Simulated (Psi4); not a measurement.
**HF/3-21G run of COF2 (carbonyl fluoride)**

What is the vertical singlet–triplet gap of COF2 (carbonyl fluoride) at HF/3-21G? 

Program for the calculation: Psi4 1.11.

2 further runs of the same task are left out: 2 that didn't finish.

**What was measured.**

From NIST CCCBDB, for the gas: dipole moment 0.95 D.

The results are compared with them further down.

## Step 1: Starting point

The species is COF2 (4 atoms), meant as a singlet with charge 0. As SMILES, `O=C(F)F`. The shape is that of a PBE0-D4/def2-TZVP optimisation.

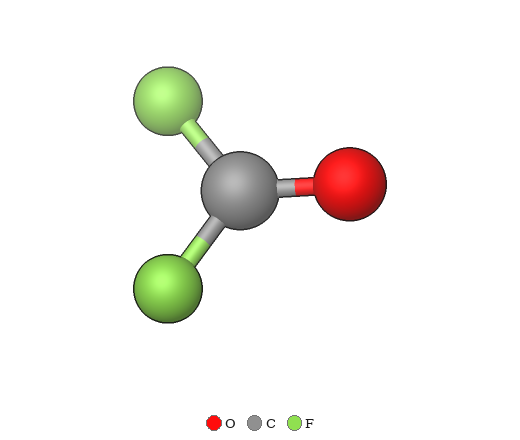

Viewed from a chosen angle; oxygen red, carbon grey, fluorine green.

## Step 2: Energy and forces at HF/3-21G

File cf2o.in:

```
memory 2.2 GB

molecule m {
  O     -2.34828707    -0.29744289     0.29084775
  C     -0.17353355    -0.02197751     0.02148619
  F      1.59774454    -1.56217990     0.80250999
  F      0.92405718     1.88160030    -1.11486282
  units bohr
  symmetry c1
  no_reorient
  no_com
}

set globals {
  basis 3-21G
  puream true
  e_convergence 1e-09
  d_convergence 1e-08
  scf_type pk
}

e = gradient('hf')
```

Started as:

```bash
$ psi4 -n 1 cf2o.in cf2o.out
```

cf2o.out:

```text
[...]
  Running in c1 symmetry.
[...]
  Nuclear repulsion =  120.136422958684221
[...]
  Multiplicity = 1
[...]
  Nalpha       = 16
  Nbeta        = 16
[...]
    Number of basis functions: 36
[...]
   @RHF iter   1:  -309.75426042851313   -4.12787e-01   1.59848e-02 ADIIS/DIIS
[...]
   @RHF iter  11:  -309.90387364285800   -3.86535e-12   6.90650e-09 DIIS
[...]
    Orbital Energies [Eh]
    ---------------------
    Doubly Occupied:
       1A    -26.264213     2A    -26.263994     3A    -20.534814
       4A    -11.493797     5A     -1.763211     6A     -1.678557
       7A     -1.505644     8A     -0.930302     9A     -0.850024
      10A     -0.814108    11A     -0.790198    12A     -0.709451
      13A     -0.685525    14A     -0.683907    15A     -0.566467
      16A     -0.550374
[...]
  @RHF Final Energy:  -309.90387364285800
   => Energetics <=
    Nuclear Repulsion Energy =            120.1364229586842214
    One-Electron Energy =                -667.9114201277131997
    Two-Electron Energy =                 237.8711235261710044
    Total Energy =                       -309.9038736428580023
[...]
 Multipole Moments:
 ------------------------------------------------------------------------------------
     Multipole            Electronic (a.u.)      Nuclear  (a.u.)        Total (a.u.)
 ------------------------------------------------------------------------------------
 L = 1.  Multiply by 2.5417464519 to convert [e a0] to [Debye]
 Dipole X            :         -2.4825212            2.8687176            0.3861964
 Dipole Y            :         -0.3144506            0.3633754            0.0489248
 Dipole Z            :          0.3076380           -0.3554763           -0.0478383
 Magnitude           :                                                    0.3922114
[...]
  -Total Gradient:
     Atom            X                  Y                   Z
    ------   -----------------  -----------------  -----------------
       1        0.003561360024     0.000451010694    -0.000440974425
       2        0.009662492078     0.001227180433    -0.001198828253
       3       -0.009013711782     0.011445046828    -0.006019534054
       4       -0.004210140321    -0.013123237957     0.007659336731
[...]
```

It took 2.1 s on 1 thread of Intel Xeon Platinum 8259CL at 2.50GHz (Skylake/Cascade Lake), shared host; peak memory 0.18 GiB.

## Step 3: The triplet

File cf2o.xyz:

```xyz
4
CF2O
O     -1.242660    -0.157400     0.153910
C     -0.091830    -0.011630     0.011370
F      0.845490    -0.826670     0.424670
F      0.488990     0.995700    -0.589960
```

File cf2o.py:

```python
import psi4

psi4.set_memory(2200000000)
psi4.set_num_threads(1)
psi4.core.set_output_file('output.dat', False)

with open('cf2o.xyz') as f:
    atoms = ''.join(f.readlines()[2:])
molecule = psi4.geometry('0 3\n' + atoms + 'symmetry c1')

psi4.set_options({
    'basis': '3-21G',
    'reference': 'uhf',
    'puream': True,
    'e_convergence': 1e-09,
    'd_convergence': 1e-08,
    'scf_type': 'pk',
    'maxiter': 100,
})

E = psi4.gradient('scf', molecule=molecule)
print('gradient / Eh bohr^-1')
print(E.np.round(6))
for k, v in sorted(psi4.core.scalar_variables().items()):
    print(f'{k:45s} {v:18.10f}')
```

Started as:

```bash
$ python cf2o.py
```

output.dat:

```text
[...]
  Running in c1 symmetry.
[...]
  Nuclear repulsion =  120.136422940772235
[...]
  Multiplicity = 3
[...]
  Nalpha       = 17
  Nbeta        = 15
[...]
    Number of basis functions: 36
[...]
   @UHF iter   1:  -309.61218602926095   -2.70712e-01   9.89804e-03 DIIS/ADIIS
[...]
   @UHF iter  13:  -309.70386722690654   -2.33058e-12   9.93293e-09 DIIS
[...]
   @S^2 Observed:                2.009570394E+00
[...]
    Orbital Energies [Eh]
    ---------------------
    Alpha Occupied:
       1A    -26.223125     2A    -26.222910     3A    -20.628846
       4A    -11.371013     5A     -1.732839     6A     -1.640122
       7A     -1.601542     8A     -0.921563     9A     -0.859089
      10A     -0.848400    11A     -0.823617    12A     -0.703061
      13A     -0.702361    14A     -0.692426    15A     -0.679816
      16A     -0.646216    17A     -0.296888
    Alpha Virtual:
      18A      0.308021    19A      0.476353    20A      0.612100
      21A      0.823668    22A      0.899570    23A      0.999602
      24A      1.233825    25A      1.708982    26A      1.750700
[...]
  @UHF Final Energy:  -309.70386722690654
   => Energetics <=
    Nuclear Repulsion Energy =            120.1364229407722348
    One-Electron Energy =                -668.2299488486330574
    Two-Electron Energy =                 238.3896586809542555
    Total Energy =                       -309.7038672269065387
  UHF NO Occupations:
  HONO-2 :   15  A 1.9979359
  HONO-1 :   16  A 1.0000000
[...]
 Multipole Moments:
 ------------------------------------------------------------------------------------
     Multipole            Electronic (a.u.)      Nuclear  (a.u.)        Total (a.u.)
 ------------------------------------------------------------------------------------
 L = 1.  Multiply by 2.5417464519 to convert [e a0] to [Debye]
 Dipole X            :          0.7712549           -1.1401014           -0.3688465
 Dipole Y            :          0.0976957           -0.1444089           -0.0467132
 Dipole Z            :         -0.0955277            0.1412094            0.0456816
 Magnitude           :                                                    0.3745886
[...]
  -Total Gradient:
     Atom            X                  Y                   Z
    ------   -----------------  -----------------  -----------------
       1        0.330786169063     0.041898940285    -0.040970807046
       2       -0.321125010583    -0.040671259304     0.039772295683
       3       -0.014383311713     0.048226255279    -0.026593233394
       4        0.004722153234    -0.049453936259     0.027791744756
[...]
```

Standard output:

```text
gradient / Eh bohr^-1
[[ 0.330786  0.041899 -0.040971]
 [-0.321125 -0.040671  0.039772]
 [-0.014383  0.048226 -0.026593]
 [ 0.004722 -0.049454  0.027792]]
CURRENT ENERGY                                   -309.7038672269
CURRENT REFERENCE ENERGY                         -309.7038672269
DD SOLVATION ENERGY                                 0.0000000000
HF KINETIC ENERGY                                 309.5929823929
HF POTENTIAL ENERGY                              -619.2968496198
HF TOTAL ENERGY                                  -309.7038672269
HF VIRIAL RATIO                                     2.0003581633
NUCLEAR REPULSION ENERGY                          120.1364229408
ONE-ELECTRON ENERGY                              -668.2299488486
PCM POLARIZATION ENERGY                             0.0000000000
PE ENERGY                                           0.0000000000
SCF ITERATION ENERGY                             -309.7038672269
SCF ITERATIONS                                     13.0000000000
SCF TOTAL ENERGY                                 -309.7038672269
TWO-ELECTRON ENERGY                               238.3896586810
```

Run time: 2.3 s. Hardware: 1 thread of Intel Xeon Platinum 8259CL at 2.50GHz (Skylake/Cascade Lake), shared host; peak memory 0.18 GiB.

## Step 4: Summary of results

At HF/3-21G:

| quantity | value |
| --- | --- |
| singlet: total energy | -309.90387 Eh |
| singlet: dipole moment | 1.00 D |
| singlet: HOMO energy | -14.98 eV |
| singlet: LUMO energy | 4.33 eV |
| singlet: HOMO–LUMO gap | 19.31 eV |
| singlet: largest force on an atom | 0.811 eV/Å |
| triplet: total energy | -309.70387 Eh |
| triplet: dipole moment | 0.95 D |
| triplet: HOMO energy (highest over α and β) | -8.08 eV |
| triplet: LUMO energy (lowest over α and β) | -0.19 eV |
| triplet: ⟨S²⟩ | 2.010 |
| triplet: largest force on an atom | 17.275 eV/Å |
| vertical energy of the triplet above the singlet | 5.442 eV |

**Reading.** At this shape the triplet lies 5.44 eV (525 kJ/mol) above the singlet. The largest force (singlet) is 0.81 eV/Å: the shape isn't a stationary point for this species at this level. At HF/3-21G: The measured dipole moment is 0.95 D (NIST CCCBDB); the computed value is 0.05 D (5 %) too high.
